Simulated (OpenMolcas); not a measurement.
Multiconfigurational calculation, with input and output: Pm²⁺

- system: Pm²⁺.
- method: state-averaged SS-CASPT2, IPEA shift 0.25, imaginary shift 0.1 hartree, closed shells 4d 5s 5p correlated, active space 5 electrons in the shell 4f, basis ANO-RCC-VTZP, DKH2 scalar Hamiltonian, spin-orbit coupling by RASSI with atomic mean-field integrals (OpenMolcas)

### Results in brief

- outcome: converged; degenerate states are split by up to 417 cm⁻¹
- lowest level: 4f⁵ ⁶H°₅/₂
- first excited level: 4f⁵ ⁶H°₇/₂, 898 cm⁻¹
- energy of the lowest spin-free term: −10012.53881 hartree
- energy of the lowest spin-orbit level: −10012.55566 hartree
- CASPT2 correlation energy: −0.9067 hartree
- largest spread among components of a term: 417.0 cm⁻¹
- lowest reference weight: 0.832
- hardware: 1 CPU thread, shared host
- wall time: 7.2 min

### Remarks

The components of ²F°, which symmetry makes degenerate, are split by 417 cm⁻¹ in CASPT2, and those of 22 more by over 50 cm⁻¹. This is an artefact; the levels of such states rest on averages and are uncertain by about as much. The run is of multi-state type; this report uses its single-state energies. To bear in mind: only configurations of the active space are included; spin-free states above about 42,000 cm⁻¹ are left out of the spin-orbit step.

### The input
```
&GATEWAY
Coord
1

Pm 0.0 0.0 0.0
Basis=ANO-RCC-VTZP
Group=XYZ
NoMove
AngMom=0.0 0.0 0.0
AMFI
&SEWARD
&RASSCF
FileOrb=start.orb
Symmetry=2
Spin=6
nActEl=5 0 0
Inactive=15 12
Ras2=0 7
CIRoot=21 21 1
SDav=21
CIMx=300
Iter=120 100
PrWF=0.3
OrbListing=Nothing
MaxOrb=0
Atom
>>> COPY $Project.JobIph JOB001
&RASSCF
FileOrb=start.orb
Symmetry=2
Spin=4
nActEl=5 0 0
Inactive=15 12
Ras2=0 7
CIRoot=224 224 1
SDav=224
CIMx=300
Iter=120 100
PrWF=0.3
OrbListing=Nothing
MaxOrb=0
Atom
>>> COPY $Project.JobIph JOB002
&RASSCF
FileOrb=start.orb
Symmetry=2
Spin=2
nActEl=5 0 0
Inactive=15 12
Ras2=0 7
CIRoot=272 272 1
SDav=490
CIMx=300
Iter=120 100
PrWF=0.3
OrbListing=Nothing
MaxOrb=0
Atom
CIOnly
>>> COPY $Project.JobIph JOB003
&RASSI
NrOfJobIphs=3 21 128 143
1 2 3 4 5 6 7 8 9 10 11 12 13 14 15 16 17 18 19 20 21
1 2 3 4 5 6 7 8 9 10 11 12 13 14 15 16 17 18 19 20 21 22 23 24 25 26 27
28 29 30 31 32 33 34 35 36 37 38 39 40 41 42 43 44 45 46 47 48 49 50 51
52 53 54 55 56 57 58 59 60 61 62 63 64 65 66 67 68 69 70 71 72 73 74 75
76 77 78 79 80 81 82 83 84 85 86 87 88 89 90 91 92 93 94 95 96 97 98 99
100 101 102 103 104 105 106 107 108 109 110 111 112 113 114 115 116 117
118 119 120 121 122 123 124 125 126 127 128
1 2 3 4 5 6 7 8 9 10 11 12 13 14 15 16 17 18 19 20 21 22 23 24 25 26 27
28 29 30 31 32 33 34 35 36 37 38 39 40 41 42 43 44 45 46 47 48 49 50 51
52 53 54 55 56 57 58 59 60 61 62 63 64 65 66 67 68 69 70 71 72 73 74 75
76 77 78 79 80 81 82 83 84 85 86 87 88 89 90 91 92 93 94 95 96 97 98 99
100 101 102 103 104 105 106 107 108 109 110 111 112 113 114 115 116 117
118 119 120 121 122 123 124 125 126 127 128 129 130 131 132 133 134 135
136 137 138 139 140 141 142 143
IphNames
JOB001
JOB002
JOB003
EJob
SpinOrbit
DIPRint=1.0
SOCoupling=1000.0
Subsets=2
Property=9
'ANGMOM' 1 'ANGMOM' 2 'ANGMOM' 3 'MLTPL  1' 1 'MLTPL  1' 2 'MLTPL  1' 3
'AMFI' 1 'AMFI' 2 'AMFI' 3
SOProperty=3
'ANGMOM' 1 'ANGMOM' 2 'ANGMOM' 3
>>> COPY JOB001 $Project.JobIph
&CASPT2
Multistate=21 1 2 3 4 5 6 7 8 9 10 11 12 13 14 15 16 17 18 19 20 21
Frozen=9 9
IPEA=0.25
Imaginary=0.1
MaxIter=60
WThr=0.0 0.3 0.05
PrWF=0.5
NoMix
>>> COPY JOB002 $Project.JobIph
&CASPT2
Multistate=128 1 2 3 4 5 6 7 8 9 10 11 12 13 14 15 16 17 18 19 20 21 22
23 24 25 26 27 28 29 30 31 32 33 34 35 36 37 38 39 40 41 42 43 44 45 46
47 48 49 50 51 52 53 54 55 56 57 58 59 60 61 62 63 64 65 66 67 68 69 70
71 72 73 74 75 76 77 78 79 80 81 82 83 84 85 86 87 88 89 90 91 92 93 94
95 96 97 98 99 100 101 102 103 104 105 106 107 108 109 110 111 112 113
114 115 116 117 118 119 120 121 122 123 124 125 126 127 128
NoMult
Frozen=9 9
IPEA=0.25
Imaginary=0.1
MaxIter=60
WThr=0.0 0.3 0.05
PrWF=0.5
NoMix
>>> COPY JOB003 $Project.JobIph
&CASPT2
Multistate=143 1 2 3 4 5 6 7 8 9 10 11 12 13 14 15 16 17 18 19 20 21 22
23 24 25 26 27 28 29 30 31 32 33 34 35 36 37 38 39 40 41 42 43 44 45 46
47 48 49 50 51 52 53 54 55 56 57 58 59 60 61 62 63 64 65 66 67 68 69 70
71 72 73 74 75 76 77 78 79 80 81 82 83 84 85 86 87 88 89 90 91 92 93 94
95 96 97 98 99 100 101 102 103 104 105 106 107 108 109 110 111 112 113
114 115 116 117 118 119 120 121 122 123 124 125 126 127 128 129 130 131
132 133 134 135 136 137 138 139 140 141 142 143
NoMult
Frozen=9 9
IPEA=0.25
Imaginary=0.1
MaxIter=60
WThr=0.0 0.3 0.05
PrWF=0.5
NoMix
```

The file start.orb holds starting orbitals from an earlier step. A driver script formed the levels outside the program, from RASSI's spin-orbit matrix and the CASPT2 energies (for multi-state variants, the effective Hamiltonian), averaged over the components of each term or state. The log and the time are those of the CASPT2 step.

### The program's output (extracts)
```
--- CASPT2 ---
Orbital specifications:
      -----------------------

      Symmetry species                           1   2
                                                ag  au
      Frozen orbitals                            9   9
      Inactive orbitals                          6   3
      Active orbitals                            0   7
      Secondary orbitals                        36  34
      Deleted orbitals                           0   0
      Number of basis functions                 51  53
Type of calculation                        MS-CASPT2
      Fock operator                              state-specific
      IPEA shift                                 0.25
      Real shift                                 0.00
      Imaginary shift                            0.10
      The input orbitals will be transformed to quasi-canonical
Reference energy:      -10011.6321493717
      E2 (Non-variational):      -0.9053614326
      Shift correction:          -0.0011328139
      E2 (Variational):          -0.9064942465
      Total energy:          -10012.5386436181
      Residual norm:              0.0000009833
      Reference weight:           0.85146
      Contributions to the CASPT2 correlation energy
      Active & Virtual Only:         -0.0830745576
      One Inactive Excited:          -0.3585988865
      Two Inactive Excited:          -0.4636879884
Reference energy:      -10011.6321493717
      E2 (Non-variational):      -0.9051847844
      Shift correction:          -0.0012507565
      E2 (Variational):          -0.9064355409
      Total energy:          -10012.5385849126
      Residual norm:              0.0000003073
      Reference weight:           0.85172
      Contributions to the CASPT2 correlation energy
      Active & Virtual Only:         -0.0829443415
      One Inactive Excited:          -0.3585542492
      Two Inactive Excited:          -0.4636861938
::    CASPT2 Root  1     Total energy: -10012.53864362
::    CASPT2 Root  2     Total energy: -10012.53858491
::    CASPT2 Root  3     Total energy: -10012.53894579
::    CASPT2 Root  4     Total energy: -10012.53856519
::    CASPT2 Root  5     Total energy: -10012.53862490
::    CASPT2 Root  6     Total energy: -10012.53876484
::    CASPT2 Root  7     Total energy: -10012.53892899
::    CASPT2 Root  8     Total energy: -10012.53864833
::    CASPT2 Root  9     Total energy: -10012.53940785
::    CASPT2 Root 10     Total energy: -10012.53844571
::    CASPT2 Root 11     Total energy: -10012.53932736
::    CASPT2 Root 12     Total energy: -10012.51853253
::    CASPT2 Root 13     Total energy: -10012.51849317
::    CASPT2 Root 14     Total energy: -10012.51857355
::    CASPT2 Root 15     Total energy: -10012.51807448
::    CASPT2 Root 16     Total energy: -10012.51838010
::    CASPT2 Root 17     Total energy: -10012.51815602
::    CASPT2 Root 18     Total energy: -10012.51833482
::    CASPT2 Root 19     Total energy: -10012.43299085
::    CASPT2 Root 20     Total energy: -10012.43299087
::    CASPT2 Root 21     Total energy: -10012.43299088
::    MS-CASPT2 Root  1     Total energy: -10012.53999039
::    MS-CASPT2 Root  2     Total energy: -10012.53977647
::    MS-CASPT2 Root  3     Total energy: -10012.53957235
::    MS-CASPT2 Root  4     Total energy: -10012.53926521
::    MS-CASPT2 Root  5     Total energy: -10012.53916467
::    MS-CASPT2 Root  6     Total energy: -10012.53892456
::    MS-CASPT2 Root  7     Total energy: -10012.53879300
::    MS-CASPT2 Root  8     Total energy: -10012.53848450
::    MS-CASPT2 Root  9     Total energy: -10012.53838750
--- CASPT2 ---
Orbital specifications:
      -----------------------

      Symmetry species                           1   2
                                                ag  au
      Frozen orbitals                            9   9
      Inactive orbitals                          6   3
      Active orbitals                            0   7
      Secondary orbitals                        36  34
      Deleted orbitals                           0   0
      Number of basis functions                 51  53
Type of calculation                        SS-CASPT2
      Fock operator                              state-specific
      IPEA shift                                 0.25
      Real shift                                 0.00
      Imaginary shift                            0.10
      The input orbitals will be transformed to quasi-canonical
Reference energy:      -10011.5419983280
      E2 (Non-variational):      -0.9257456441
      Shift correction:          -0.0018914605
      E2 (Variational):          -0.9276371046
      Total energy:          -10012.4696354326
      Residual norm:              0.0000005637
      Reference weight:           0.84065
      Contributions to the CASPT2 correlation energy
      Active & Virtual Only:         -0.0977820675
      One Inactive Excited:          -0.3599681091
      Two Inactive Excited:          -0.4679954675
Reference energy:      -10011.5419983279
      E2 (Non-variational):      -0.9252803031
      Shift correction:          -0.0017613025
      E2 (Variational):          -0.9270416056
      Total energy:          -10012.4690399335
      Residual norm:              0.0000006308
      Reference weight:           0.84150
      Contributions to the CASPT2 correlation energy
      Active & Virtual Only:         -0.0974266241
      One Inactive Excited:          -0.3598615242
      Two Inactive Excited:          -0.4679921549
::    CASPT2 Root  1     Total energy: -10012.46963543
::    CASPT2 Root  2     Total energy: -10012.46903993
::    CASPT2 Root  3     Total energy: -10012.46912439
::    CASPT2 Root  4     Total energy: -10012.46947209
::    CASPT2 Root  5     Total energy: -10012.46860218
::    CASPT2 Root  6     Total energy: -10012.46860008
::    CASPT2 Root  7     Total energy: -10012.46878206
::    CASPT2 Root  8     Total energy: -10012.46921277
::    CASPT2 Root  9     Total energy: -10012.46825949
::    CASPT2 Root 10     Total energy: -10012.46885287
::    CASPT2 Root 11     Total energy: -10012.46946067
::    CASPT2 Root 12     Total energy: -10012.46936867
::    CASPT2 Root 13     Total energy: -10012.46926777
::    CASPT2 Root 14     Total energy: -10012.47214261
::    CASPT2 Root 15     Total energy: -10012.47224224
::    CASPT2 Root 16     Total energy: -10012.47228135
::    CASPT2 Root 17     Total energy: -10012.47208216
::    CASPT2 Root 18     Total energy: -10012.47191504
::    CASPT2 Root 19     Total energy: -10012.47190735
::    CASPT2 Root 20     Total energy: -10012.47166507
::    CASPT2 Root 21     Total energy: -10012.46002760
::    CASPT2 Root 22     Total energy: -10012.45991782
::    CASPT2 Root 23     Total energy: -10012.45977897
::    CASPT2 Root 24     Total energy: -10012.45989979
::    CASPT2 Root 25     Total energy: -10012.46003298
::    CASPT2 Root 26     Total energy: -10012.45979068
::    CASPT2 Root 27     Total energy: -10012.45960395
::    CASPT2 Root 28     Total energy: -10012.45984799
::    CASPT2 Root 29     Total energy: -10012.45970567
::    CASPT2 Root 30     Total energy: -10012.45960982
--- CASPT2 ---
Orbital specifications:
      -----------------------

      Symmetry species                           1   2
                                                ag  au
      Frozen orbitals                            9   9
      Inactive orbitals                          6   3
      Active orbitals                            0   7
      Secondary orbitals                        36  34
      Deleted orbitals                           0   0
      Number of basis functions                 51  53
Type of calculation                        SS-CASPT2
      Fock operator                              state-specific
      IPEA shift                                 0.25
      Real shift                                 0.00
      Imaginary shift                            0.10
      The input orbitals will be transformed to quasi-canonical
Reference energy:      -10011.4976954261
      E2 (Non-variational):      -0.9208311786
      Shift correction:          -0.0011991290
      E2 (Variational):          -0.9220303076
      Total energy:          -10012.4197257336
      Residual norm:              0.0000005012
      Reference weight:           0.84787
      Contributions to the CASPT2 correlation energy
      Active & Virtual Only:         -0.0933000029
      One Inactive Excited:          -0.3631035388
      Two Inactive Excited:          -0.4644276369
Reference energy:      -10011.4976954261
      E2 (Non-variational):      -0.9203336949
      Shift correction:          -0.0012233283
      E2 (Variational):          -0.9215570232
      Total energy:          -10012.4192524493
      Residual norm:              0.0000003242
      Reference weight:           0.85029
      Contributions to the CASPT2 correlation energy
      Active & Virtual Only:         -0.0927208017
      One Inactive Excited:          -0.3631423510
      Two Inactive Excited:          -0.4644705422
::    CASPT2 Root  1     Total energy: -10012.41972573
::    CASPT2 Root  2     Total energy: -10012.41925245
::    CASPT2 Root  3     Total energy: -10012.42001240
::    CASPT2 Root  4     Total energy: -10012.41921738
::    CASPT2 Root  5     Total energy: -10012.41951635
::    CASPT2 Root  6     Total energy: -10012.42018129
::    CASPT2 Root  7     Total energy: -10012.42023827
::    CASPT2 Root  8     Total energy: -10012.41947898
::    CASPT2 Root  9     Total energy: -10012.41958102
::    CASPT2 Root 10     Total energy: -10012.41987506
::    CASPT2 Root 11     Total energy: -10012.41983150
::    CASPT2 Root 12     Total energy: -10012.41963623
::    CASPT2 Root 13     Total energy: -10012.41959765
::    CASPT2 Root 14     Total energy: -10012.41980854
::    CASPT2 Root 15     Total energy: -10012.42028182
::    CASPT2 Root 16     Total energy: -10012.42032848
::    CASPT2 Root 17     Total energy: -10012.41944389
::    CASPT2 Root 18     Total energy: -10012.42028423
::    CASPT2 Root 19     Total energy: -10012.41975273
::    CASPT2 Root 20     Total energy: -10012.42047181
::    CASPT2 Root 21     Total energy: -10012.41959540
::    CASPT2 Root 22     Total energy: -10012.41965491
::    CASPT2 Root 23     Total energy: -10012.42021090
::    CASPT2 Root 24     Total energy: -10012.42054765
::    CASPT2 Root 25     Total energy: -10012.42022798
::    CASPT2 Root 26     Total energy: -10012.41967913
::    CASPT2 Root 27     Total energy: -10012.42021969
::    CASPT2 Root 28     Total energy: -10012.41952843
::    CASPT2 Root 29     Total energy: -10012.41980411
::    CASPT2 Root 30     Total energy: -10012.41991126
```

### Spin-orbit levels, grouped by J and assigned (the lowest 25)

| Configuration | Level | E (cm⁻¹) | LS purity (%) | Landé g |
| --- | --- | --- | --- | --- |
| 4f⁵ | ⁶H°₅/₂ | 0 | 95 | 0.298 |
| 4f⁵ | ⁶H°₇/₂ | 898 | 97 | 0.830 |
| 4f⁵ | ⁶H°₉/₂ | 1,946 | 98 | 1.071 |
| 4f⁵ | ⁶H°₁₁/₂ | 3,092 | 98 | 1.201 |
| 4f⁵ | ⁶H°₁₃/₂ | 4,296 | 97 | 1.279 |
| 4f⁵ | ⁶H°₁₅/₂ | 5,532 | 96 | 1.328 |
| 4f⁵ | ⁶F°₁/₂ | 5,660 | 97 | -0.649 |
| 4f⁵ | ⁶F°₃/₂ | 5,846 | 95 | 1.055 |
| 4f⁵ | ⁶F°₅/₂ | 6,256 | 93 | 1.301 |
| 4f⁵ | ⁶F°₇/₂ | 7,001 | 94 | 1.388 |
| 4f⁵ | ⁶F°₉/₂ | 8,038 | 96 | 1.430 |
| 4f⁵ | ⁶F°₁₁/₂ | 9,270 | 98 | 1.452 |
| 4f⁵ | J = 5/2 (odd, mixed) | 14,300 | 49 | 0.787 |
| 4f⁵ | ⁴F°₃/₂ | 14,620 | 96 | 0.424 |
| 4f⁵ | ⁴G°₇/₂ | 15,890 | 59 | 1.078 |
| 4f⁵ | ⁴I°₉/₂ | 17,010 | 96 | 0.734 |
| 4f⁵ | ⁴I°₁₁/₂ | 17,570 | 82 | 0.939 |
| 4f⁵ | J = 5/2 (odd, mixed) | 17,690 | 53 | 0.840 |
| 4f⁵ | ⁴G°₉/₂ | 18,100 | 73 | 1.203 |
| 4f⁵ | ⁴M°₁₅/₂ | 18,210 | 67 | 0.906 |
| 4f⁵ | ⁴I°₁₃/₂ | 18,240 | 69 | 1.062 |
| 4f⁵ | ⁴I°₁₅/₂ | 19,380 | 59 | 1.101 |
| 4f⁵ | ⁴M°₁₇/₂ | 19,630 | 87 | 0.982 |
| 4f⁵ | ⁴F°₇/₂ | 19,920 | 59 | 1.148 |
| 4f⁵ | ⁴G°₁₁/₂ | 20,770 | 91 | 1.263 |

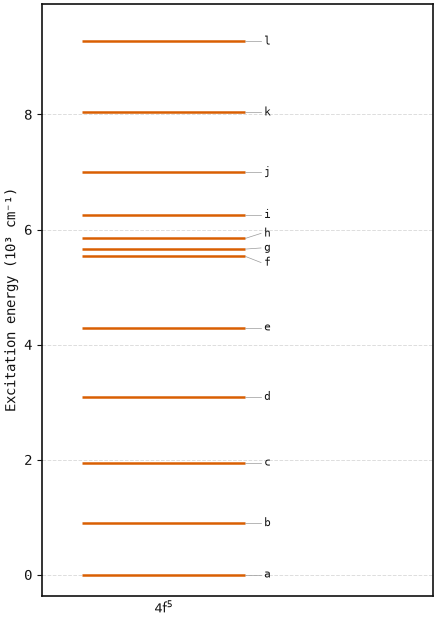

**Figure 1.** The lowest computed levels of Pm²⁺ (promethium, Z = 61), 12 of them lettered. a: 4f⁵ ⁶H°₅/₂ at 0; b: 4f⁵ ⁶H°₇/₂ at 898 cm⁻¹; c: 4f⁵ ⁶H°₉/₂ at 1,950 cm⁻¹; d: 4f⁵ ⁶H°₁₁/₂ at 3,090 cm⁻¹; e: 4f⁵ ⁶H°₁₃/₂ at 4,300 cm⁻¹; f: 4f⁵ ⁶H°₁₅/₂ at 5,530 cm⁻¹; g: 4f⁵ ⁶F°₁/₂ at 5,660 cm⁻¹; h: 4f⁵ ⁶F°₃/₂ at 5,850 cm⁻¹; i: 4f⁵ ⁶F°₅/₂ at 6,260 cm⁻¹; j: 4f⁵ ⁶F°₇/₂ at 7,000 cm⁻¹; k: 4f⁵ ⁶F°₉/₂ at 8,040 cm⁻¹; l: 4f⁵ ⁶F°₁₁/₂ at 9,270 cm⁻¹.
